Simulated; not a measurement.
# EuFe₂Si₂: which moments are parallel?

EuFe₂Si₂ in the tetragonal space group I4/mmm. Collinear spins, LDA+U. Red arrows stand for moments up, blue ones for moments down; the arrows' direction in space is only a way to draw them. Other atoms are drawn small. Thin lines mark a cell that repeats in the calculation.

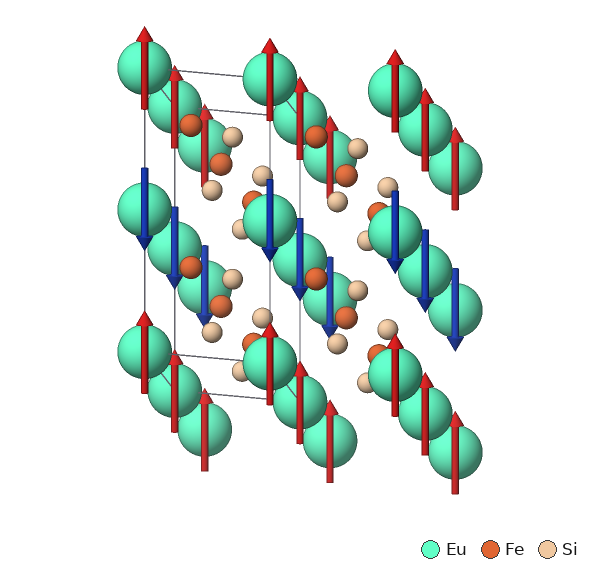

The Eu atoms carry 6.82 μB each, as the program attributes them to the atoms. Weaker moments, up to 0.11 μB on Fe, have no arrow. Counted once each, as many moments point up as down, so the order is antiferromagnetic; the picture shows some atoms more than once. Seen from any one Eu atom, of the 4 Eu at 3.93 Å, 2 are parallel and 2 antiparallel; all four Eu at 5.55 Å are antiparallel; of the 8 Eu at 5.83 Å, 4 are parallel and 4 antiparallel. One run doesn't tell whether another order has a lower energy.

The run (SCF, LDA+U, spin-polarised, EuFe2Si2, 10 atoms, k-mesh 14×7×14, cutoff 420 eV) took 4.1 min on 4 threads of Arm Neoverse V2, shared host.
